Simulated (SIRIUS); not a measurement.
System: zincblende GaGe, space group F-43m (No. 216), 2 atoms in the primitive cell.

```cif
data_structure
_symmetry_space_group_name_H-M 'F-43m'
_symmetry_Int_Tables_number 216
_cell_length_a 5.7957
_cell_length_b 5.7957
_cell_length_c 5.7957
_cell_angle_alpha 90.000
_cell_angle_beta 90.000
_cell_angle_gamma 90.000
_cell_volume 194.68
loop_
_atom_site_label
_atom_site_type_symbol
_atom_site_symmetry_multiplicity
_atom_site_Wyckoff_symbol
_atom_site_fract_x
_atom_site_fract_y
_atom_site_fract_z
_atom_site_occupancy
Ge1 Ge 4 a 0.00000 0.00000 0.00000 1
Ga1 Ga 4 d 0.25000 0.25000 0.75000 1
```

Computed with SIRIUS 7.12.0: PBE, all-electron FP-LAPW, no spin polarisation, no spin-orbit coupling, 8×8×8 k mesh, Fermi-Dirac smearing of 0.05 eV.

Predict the main features of the band structure. The path is Γ–X–W–K–Γ–L–U–W–L–K.

A metal: 3 bands cross the Fermi level along this path. Bands cross the Fermi level on Γ–X, K–Γ, Γ–L, L–U, W–L and L–K, and not on X–W, W–K and U–W. At K the nearest levels lie 0.82 eV below and 2.79 eV above the Fermi level.

The cell comes from a database of computed structures, and whether it is the stable form of this composition wasn't checked. Bands are joined in order of energy, so crossings between the computed points show as kinks or gaps.

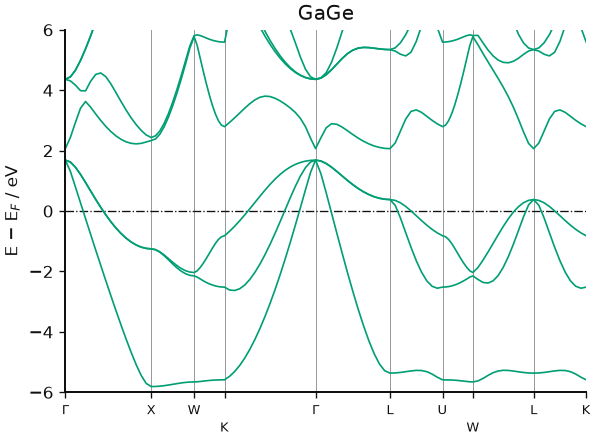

Band structure. Energies are counted from the Fermi level. The path runs straight from each named point to the next.

Cost: the PBE band structure behind this (2 atoms in its input) took 1.7 min of wall time on one thread of Arm Neoverse V1. The host was shared with other jobs, which can slow a run.
